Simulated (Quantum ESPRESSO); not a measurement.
## Relaxation of cell and atoms, with input and output: In

System: In (I4/mmm, 1 atom in the cell).
Method: Kohn-Sham DFT of a periodic cell, PBEsol, GBRV 1.5 PBEsol, no spin polarisation (Quantum ESPRESSO 7.5).

The structure derives from an entry of the Crystallography Open Database.

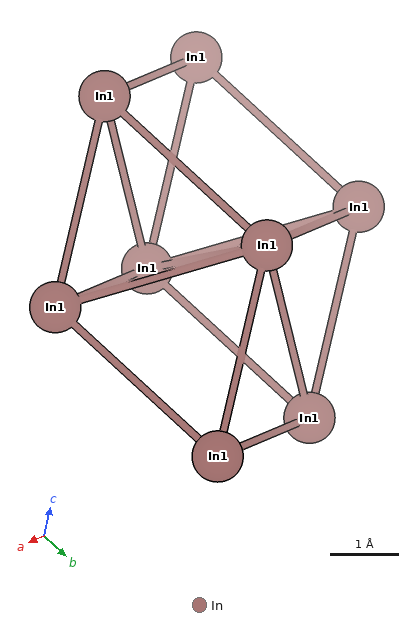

*The structure (ball-and-stick view of the cell of the calculation, seen slightly off an axis; atoms are numbered from 1 in the order of the input). An atom can appear more than once, as a periodic image.*

Near neighbours in the periodic cell (some may lie outside the picture): In has 12 In at 3.25 to 3.38 Å.

**Input**
```
&CONTROL
  calculation = 'vc-relax'
  prefix = 'pwscf'
  outdir = './tmp'
  pseudo_dir = './pseudo'
  tprnfor = .true.
  tstress = .true.
  disk_io = 'low'
  nstep = 40
  forc_conv_thr = 0.0004
  etot_conv_thr = 1d-05
/
&SYSTEM
  ibrav = 0
  nat = 1
  ntyp = 1
  ecutwfc = 56
  ecutrho = 448
  nbnd = 12
  occupations = 'smearing'
  smearing = 'fd'
  degauss = 0.00367493
/
&ELECTRONS
  conv_thr = 2d-10
  electron_maxstep = 120
  mixing_beta = 0.5
/
&IONS
  ion_dynamics = 'bfgs'
/
&CELL
  cell_dynamics = 'bfgs'
  press = 0
  press_conv_thr = 0.3
/
ATOMIC_SPECIES
In   114.8180 in_pbesol_v1.4.uspp.F.UPF
CELL_PARAMETERS angstrom
  -1.6254700000    1.6254700000    2.4737000000
   1.6254700000   -1.6254700000    2.4737000000
   1.6254700000    1.6254700000   -2.4737000000
ATOMIC_POSITIONS crystal
In     0.0000000000    0.0000000000    0.0000000000
K_POINTS automatic
11 11 11 0 0 0
```

Hardware: 2 threads of Arm Neoverse V2, 24 GiB of memory available, shared host.

Run as:
```bash
OMP_NUM_THREADS=1 mpirun -n 2 pw.x -nk 2 -in pw.in > pw.out
```

**The program's output**
```
This program is part of the open-source Quantum ESPRESSO suite
     for quantum simulation of materials; please cite
         "P. Giannozzi et al., J. Phys.:Condens. Matter 21 395502 (2009);
         "P. Giannozzi et al., J. Phys.:Condens. Matter 29 465901 (2017);
         "P. Giannozzi et al., J. Chem. Phys. 152 154105 (2020);
          URL
     in publications or presentations arising from this work. More details at

     Message from routine setup:
     using ibrav=0 with symmetry is DISCOURAGED, use correct ibrav instead

     K-points division:     npool     =       2
     Subspace diagonalization in iterative solution of the eigenvalue problem:
     a serial algorithm will be used

     G-vector sticks info
     --------------------
     sticks:   dense  smooth     PW     G-vecs:    dense   smooth      PW
     Sum        1459     723    231                28295     9971    1873

     Using Slab Decomposition

     bravais-lattice index     =            0
     lattice parameter (alat)  =       6.3814  a.u.
     unit-cell volume          =     176.4256 (a.u.)^3
     number of atoms/cell      =            1
     number of atomic types    =            1
     number of electrons       =        13.00
     number of Kohn-Sham states=           12
     kinetic-energy cutoff     =      56.0000  Ry
     charge density cutoff     =     448.0000  Ry
     scf convergence threshold =      2.0E-10
     mixing beta               =       0.5000
     number of iterations used =            8  plain     mixing
     energy convergence thresh.=      1.0E-05
     force convergence thresh. =      4.0E-04
     press convergence thresh. =      3.0E-01
     Exchange-correlation= SLA  PW   PSX  PSC
                           (   1   4  10   8   0   0   0)
     nstep                     =           40

     celldm(1)=   6.381428  celldm(2)=   0.000000  celldm(3)=   0.000000
     celldm(4)=   0.000000  celldm(5)=   0.000000  celldm(6)=   0.000000

     crystal axes: (cart. coord. in units of alat)
               a(1) = (  -0.481349   0.481349   0.732534 )
               a(2) = (   0.481349  -0.481349   0.732534 )
               a(3) = (   0.481349   0.481349  -0.732534 )

     reciprocal axes: (cart. coord. in units 2 pi/alat)
               b(1) = (  0.000000  1.038748  0.682562 )
               b(2) = (  1.038748  0.000000  0.682562 )
               b(3) = (  1.038748  1.038748  0.000000 )

     PseudoPot. # 1 for In read from file:
     in_pbesol_v1.4.uspp.F.UPF
     Pseudo is Ultrasoft + core correction, Zval = 13.0
     Generated by new atomic code, or converted to UPF format
     Using radial grid of  889 points,  6 beta functions with:
                l(1) =   0
                l(2) =   0
                l(3) =   1
                l(4) =   1
                l(5) =   2
                l(6) =   2
     Q(r) pseudized with  6 coefficients,  rinner =    1.400   1.400   1.400
                                                       1.400   1.400

     atomic species   valence    mass     pseudopotential
     In               13.00   114.81800     In( 1.00)

     16 Sym. Ops., with inversion, found

   Cartesian axes

     site n.     atom                  positions (alat units)
         1        In     tau(   1) = (   0.0000000   0.0000000   0.0000000  )

     number of k points=   126  Fermi-Dirac smearing, width (Ry)=  0.0037

     Number of k-points >= 100: set verbosity='high' to print them.

     Dense  grid:    28295 G-vectors     FFT dimensions: (  45,  45,  45)

     Smooth grid:     9971 G-vectors     FFT dimensions: (  32,  32,  32)

     Initial potential from superposition of free atoms

     starting charge      11.5000, renormalised to      13.0000
     Starting wfcs are    9 randomized atomic wfcs +    3 random wfcs

     Self-consistent Calculation

     iteration #  1     ecut=    56.00 Ry     beta= 0.50
     Davidson diagonalization with overlap
     ethr =  1.00E-02,  avg # of iterations =  5.9

     total energy              =    -131.72100970 Ry
     estimated scf accuracy    <       4.33315797 Ry

     iteration #  2     ecut=    56.00 Ry     beta= 0.50
     Davidson diagonalization with overlap
     ethr =  1.00E-02,  avg # of iterations =  2.2

     total energy              =    -133.15549956 Ry
     estimated scf accuracy    <       0.23733292 Ry

     iteration #  3     ecut=    56.00 Ry     beta= 0.50
     Davidson diagonalization with overlap
     ethr =  1.83E-03,  avg # of iterations =  2.1

     total energy              =    -133.18515902 Ry
     estimated scf accuracy    <       0.00915439 Ry

     iteration #  4     ecut=    56.00 Ry     beta= 0.50
     Davidson diagonalization with overlap
     ethr =  7.04E-05,  avg # of iterations =  4.8

     total energy              =    -133.18734388 Ry
     estimated scf accuracy    <       0.00131865 Ry

     iteration #  5     ecut=    56.00 Ry     beta= 0.50
     Davidson diagonalization with overlap
     ethr =  1.01E-05,  avg # of iterations =  6.4

     total energy              =    -133.18768104 Ry
     estimated scf accuracy    <       0.00000412 Ry

     iteration #  6     ecut=    56.00 Ry     beta= 0.50
     Davidson diagonalization with overlap
     ethr =  3.17E-08,  avg # of iterations =  2.8

     total energy              =    -133.18768283 Ry
     estimated scf accuracy    <       0.00000107 Ry

     iteration #  7     ecut=    56.00 Ry     beta= 0.50
     Davidson diagonalization with overlap
     ethr =  8.26E-09,  avg # of iterations =  2.0

     total energy              =    -133.18768314 Ry
     estimated scf accuracy    <       0.00000003 Ry

     iteration #  8     ecut=    56.00 Ry     beta= 0.50
     Davidson diagonalization with overlap
     ethr =  2.49E-10,  avg # of iterations =  2.1

     total energy              =    -133.18768315 Ry
     estimated scf accuracy    <          9.2E-10 Ry

     iteration #  9     ecut=    56.00 Ry     beta= 0.50
     Davidson diagonalization with overlap
     ethr =  7.07E-12,  avg # of iterations =  2.9

     End of self-consistent calculation

     Number of k-points >= 100: set verbosity='high' to print the bands.

     the Fermi energy is    10.1138 ev

!    total energy              =    -133.18768315 Ry
     estimated scf accuracy    <          8.6E-12 Ry
     smearing contrib. (-TS)   =      -0.00028978 Ry
     internal energy E=F+TS    =    -133.18739336 Ry

     The total energy is F=E-TS. E is the sum of the following terms:
     one-electron contribution =     -39.39068456 Ry
     hartree contribution      =      30.59636902 Ry
     xc contribution           =     -37.37309757 Ry
     ewald contribution        =     -87.01998026 Ry

     convergence has been achieved in   9 iterations

     Forces acting on atoms (cartesian axes, Ry/au):

     atom    1 type  1   force =     0.00000000    0.00000000    0.00000000

     Total force =     0.000000     Total SCF correction =     0.000000

     Computing stress (Cartesian axis) and pressure

          total   stress  (Ry/bohr**3)                   (kbar)     P=      -11.13
  -0.00006696  -0.00000000  -0.00000000           -9.85       -0.00       -0.00
  -0.00000000  -0.00006696  -0.00000000           -0.00       -9.85       -0.00
  -0.00000000  -0.00000000  -0.00009301           -0.00       -0.00      -13.68

     BFGS Geometry Optimization
     Energy error            =      7.8E-05 Ry
     Gradient error          =      0.0E+00 Ry/Bohr
     Cell gradient error     =      1.4E+01 kbar

     number of scf cycles    =   1
     number of bfgs steps    =   0

     enthalpy           new  =    -133.1876831474 Ry

     new trust radius        =       0.0061773125 bohr
     new conv_thr            =       0.0000000002 Ry

     new unit-cell volume =    175.42655 a.u.^3 (    25.99553 Ang^3 )
     density =      7.33433 g/cm^3

CELL_PARAMETERS (angstrom)
  -1.622749108   1.622749108   2.467947775
   1.622749108  -1.622749108   2.467947775
   1.622749108   1.622749108  -2.467947775

ATOMIC_POSITIONS (crystal)
In               0.0000000000        0.0000000000        0.0000000000

     NEW-OLD atomic charge density approx. for the potential
     New effective cutoffs (rho, wfc):  449.84   56.26

     Self-consistent Calculation

     iteration #  1     ecut=    56.00 Ry     beta= 0.50
     Davidson diagonalization with overlap
     ethr =  1.00E-06,  avg # of iterations =  2.3

     Threshold (ethr) on eigenvalues was too large:
     Diagonalizing with lowered threshold

     Davidson diagonalization with overlap
     ethr =  5.95E-09,  avg # of iterations =  1.9

     total energy              =    -133.18775425 Ry
     estimated scf accuracy    <       0.00000084 Ry

[... 66 further cycles ...]
     iteration #  5     ecut=    56.00 Ry     beta= 0.50
     Davidson diagonalization with overlap
     ethr =  1.00E-13,  avg # of iterations =  2.5

     End of self-consistent calculation

     Number of k-points >= 100: set verbosity='high' to print the bands.

     the Fermi energy is    10.5550 ev

!    total energy              =    -133.18805441 Ry
     estimated scf accuracy    <          6.4E-14 Ry
     smearing contrib. (-TS)   =      -0.00034873 Ry
     internal energy E=F+TS    =    -133.18770568 Ry

     The total energy is F=E-TS. E is the sum of the following terms:
     one-electron contribution =     -37.91367541 Ry
     hartree contribution      =      30.06666635 Ry
     xc contribution           =     -37.38854088 Ry
     ewald contribution        =     -87.95215574 Ry

     convergence has been achieved in   5 iterations

     Forces acting on atoms (cartesian axes, Ry/au):

     atom    1 type  1   force =     0.00000000    0.00000000    0.00000000

     Total force =     0.000000     Total SCF correction =     0.000000

     Computing stress (Cartesian axis) and pressure

          total   stress  (Ry/bohr**3)                   (kbar)     P=        0.06
   0.00000037   0.00000000  -0.00000000            0.05        0.00       -0.00
  -0.00000000   0.00000037  -0.00000000           -0.00        0.05       -0.00
  -0.00000000  -0.00000000   0.00000056           -0.00       -0.00        0.08

     Energy error            =      7.9E-07 Ry
     Gradient error          =      0.0E+00 Ry/Bohr
     Cell gradient error     =      8.2E-02 kbar

     bfgs converged in  14 scf cycles and  13 bfgs steps
     (criteria: energy <  1.0E-05 Ry, force <  4.0E-04 Ry/Bohr, cell <  3.0E-01 kbar)

     End of BFGS Geometry Optimization

     Final enthalpy           =    -133.1880544132 Ry

     File ./tmp/pwscf.bfgs deleted, as requested
Begin final coordinates
     new unit-cell volume =    170.92931 a.u.^3 (    25.32911 Ang^3 )
     density =      7.52730 g/cm^3

CELL_PARAMETERS (angstrom)
  -1.631308074   1.631308074   2.379512443
   1.631308074  -1.631308074   2.379512443
   1.631308074   1.631308074  -2.379512443

ATOMIC_POSITIONS (crystal)
In               0.0000000000        0.0000000000        0.0000000000
End final coordinates

     Final scf calculation at the relaxed structure.
     The G-vectors are recalculated for the final unit cell
     Results may differ from those at the preceding step.

     G-vector sticks info
     --------------------
     sticks:   dense  smooth     PW     G-vecs:    dense   smooth      PW
     Sum        1403     689    227                27343     9649    1801

     Using Slab Decomposition

     bravais-lattice index     =            0
     lattice parameter (alat)  =       6.3814  a.u.
     unit-cell volume          =     170.9293 (a.u.)^3
     number of atoms/cell      =            1
     number of atomic types    =            1
     number of electrons       =        13.00
     number of Kohn-Sham states=           12
     kinetic-energy cutoff     =      56.0000  Ry
     charge density cutoff     =     448.0000  Ry
     scf convergence threshold =      2.0E-12
     mixing beta               =       0.5000
     number of iterations used =            8  plain     mixing
     press convergence thresh. =      3.0E-01
     Exchange-correlation= SLA  PW   PSX  PSC
                           (   1   4  10   8   0   0   0)

     celldm(1)=   6.381428  celldm(2)=   0.000000  celldm(3)=   0.000000
     celldm(4)=   0.000000  celldm(5)=   0.000000  celldm(6)=   0.000000

     crystal axes: (cart. coord. in units of alat)
               a(1) = (  -0.483078   0.483078   0.704643 )
               a(2) = (   0.483078  -0.483078   0.704643 )
               a(3) = (   0.483078   0.483078  -0.704643 )

     reciprocal axes: (cart. coord. in units 2 pi/alat)
               b(1) = ( -0.000000  1.035030  0.709579 )
               b(2) = (  1.035030 -0.000000  0.709579 )
               b(3) = (  1.035030  1.035030  0.000000 )

     PseudoPot. # 1 for In read from file:
     in_pbesol_v1.4.uspp.F.UPF
     Pseudo is Ultrasoft + core correction, Zval = 13.0
     Generated by new atomic code, or converted to UPF format
     Using radial grid of  889 points,  6 beta functions with:
                l(1) =   0
                l(2) =   0
                l(3) =   1
                l(4) =   1
                l(5) =   2
                l(6) =   2
     Q(r) pseudized with  6 coefficients,  rinner =    1.400   1.400   1.400
                                                       1.400   1.400

     atomic species   valence    mass     pseudopotential
     In               13.00   114.81800     In( 1.00)

     16 Sym. Ops., with inversion, found

   Cartesian axes

     site n.     atom                  positions (alat units)
         1        In     tau(   1) = (   0.0000000   0.0000000   0.0000000  )

     number of k points=   126  Fermi-Dirac smearing, width (Ry)=  0.0037

     Number of k-points >= 100: set verbosity='high' to print them.

     Dense  grid:    27343 G-vectors     FFT dimensions: (  45,  45,  45)

     Smooth grid:     9649 G-vectors     FFT dimensions: (  30,  30,  30)

     Initial potential from superposition of free atoms

     starting charge      11.5000, renormalised to      13.0000
     Starting wfcs are    9 randomized atomic wfcs +    3 random wfcs

     Self-consistent Calculation

     iteration #  1     ecut=    56.00 Ry     beta= 0.50
     Davidson diagonalization with overlap
     c_bands:  1 eigenvalues not converged
     c_bands:  1 eigenvalues not converged
     c_bands:  1 eigenvalues not converged
     c_bands:  1 eigenvalues not converged
     c_bands:  1 eigenvalues not converged
     c_bands:  1 eigenvalues not converged
     c_bands:  1 eigenvalues not converged
     c_bands:  1 eigenvalues not converged
     c_bands:  1 eigenvalues not converged
     c_bands:  1 eigenvalues not converged
     c_bands:  1 eigenvalues not converged
     ethr =  1.00E-06,  avg # of iterations = 15.6

     total energy              =    -131.72843289 Ry
     estimated scf accuracy    <       4.30609492 Ry

     iteration #  2     ecut=    56.00 Ry     beta= 0.50
     Davidson diagonalization with overlap
     ethr =  1.00E-02,  avg # of iterations =  2.2

     total energy              =    -133.15601190 Ry
     estimated scf accuracy    <       0.23532469 Ry

     iteration #  3     ecut=    56.00 Ry     beta= 0.50
     Davidson diagonalization with overlap
     ethr =  1.81E-03,  avg # of iterations =  2.1

     total energy              =    -133.18531218 Ry
     estimated scf accuracy    <       0.00923570 Ry

     iteration #  4     ecut=    56.00 Ry     beta= 0.50
     Davidson diagonalization with overlap
     ethr =  7.10E-05,  avg # of iterations =  4.5

     total energy              =    -133.18756594 Ry
     estimated scf accuracy    <       0.00132080 Ry

     iteration #  5     ecut=    56.00 Ry     beta= 0.50
     Davidson diagonalization with overlap
     ethr =  1.02E-05,  avg # of iterations =  5.8

     total energy              =    -133.18789442 Ry
     estimated scf accuracy    <       0.00000231 Ry

     iteration #  6     ecut=    56.00 Ry     beta= 0.50
     Davidson diagonalization with overlap
     ethr =  1.77E-08,  avg # of iterations =  3.2

     total energy              =    -133.18789558 Ry
     estimated scf accuracy    <       0.00000028 Ry

     iteration #  7     ecut=    56.00 Ry     beta= 0.50
     Davidson diagonalization with overlap
     ethr =  2.17E-09,  avg # of iterations =  2.0

     total energy              =    -133.18789564 Ry
     estimated scf accuracy    <       0.00000002 Ry

     iteration #  8     ecut=    56.00 Ry     beta= 0.50
     Davidson diagonalization with overlap
     ethr =  1.17E-10,  avg # of iterations =  2.1

     total energy              =    -133.18789564 Ry
     estimated scf accuracy    <          1.2E-10 Ry

     iteration #  9     ecut=    56.00 Ry     beta= 0.50
     Davidson diagonalization with overlap
     ethr =  8.87E-13,  avg # of iterations =  3.5

     End of self-consistent calculation

     Number of k-points >= 100: set verbosity='high' to print the bands.

     the Fermi energy is    10.5550 ev

!    total energy              =    -133.18789564 Ry
     estimated scf accuracy    <          8.7E-13 Ry
     smearing contrib. (-TS)   =      -0.00034873 Ry
     internal energy E=F+TS    =    -133.18754691 Ry

     The total energy is F=E-TS. E is the sum of the following terms:
     one-electron contribution =     -37.91345955 Ry
     hartree contribution      =      30.06661693 Ry
     xc contribution           =     -37.38854855 Ry
     ewald contribution        =     -87.95215574 Ry

     convergence has been achieved in   9 iterations

     Forces acting on atoms (cartesian axes, Ry/au):

     atom    1 type  1   force =     0.00000000    0.00000000    0.00000000

     Total force =     0.000000     Total SCF correction =     0.000000

     Computing stress (Cartesian axis) and pressure

          total   stress  (Ry/bohr**3)                   (kbar)     P=        1.86
   0.00000641   0.00000000  -0.00000000            0.94        0.00       -0.00
  -0.00000000   0.00000641  -0.00000000           -0.00        0.94       -0.00
  -0.00000000  -0.00000000   0.00002513           -0.00       -0.00        3.70

=------------------------------------------------------------------------------=
   JOB DONE.
=------------------------------------------------------------------------------=
```

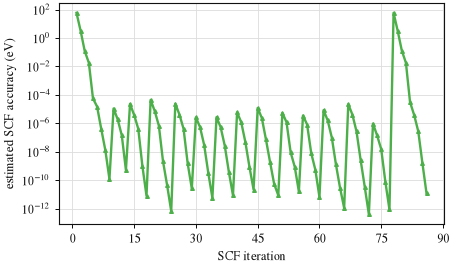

*Convergence of the self-consistent field: estimated SCF accuracy against the iteration.*

The field takes 86 iterations in all.

**Results in brief**

- outcome: converged
- space group (tolerance 0.01 Å): I4/mmm (139)
- electrons treated: 13
- free energy: −1812.1136 eV
- Fermi energy: 10.555 eV
- gap on the k-point mesh: none (metallic)
- pressure: 0.19 GPa
- final volume: 25.33 Å³
- largest force (length of the vector) at the end: under 0.001 eV/Å
- final cell: a = 3.314 Å, b = 3.314 Å, c = 3.314 Å, α = 121.03°, β = 121.03°, γ = 88.23°
- wall time: 1.8 min (CPU time 3.6 min)
- peak memory: 0.22 GiB
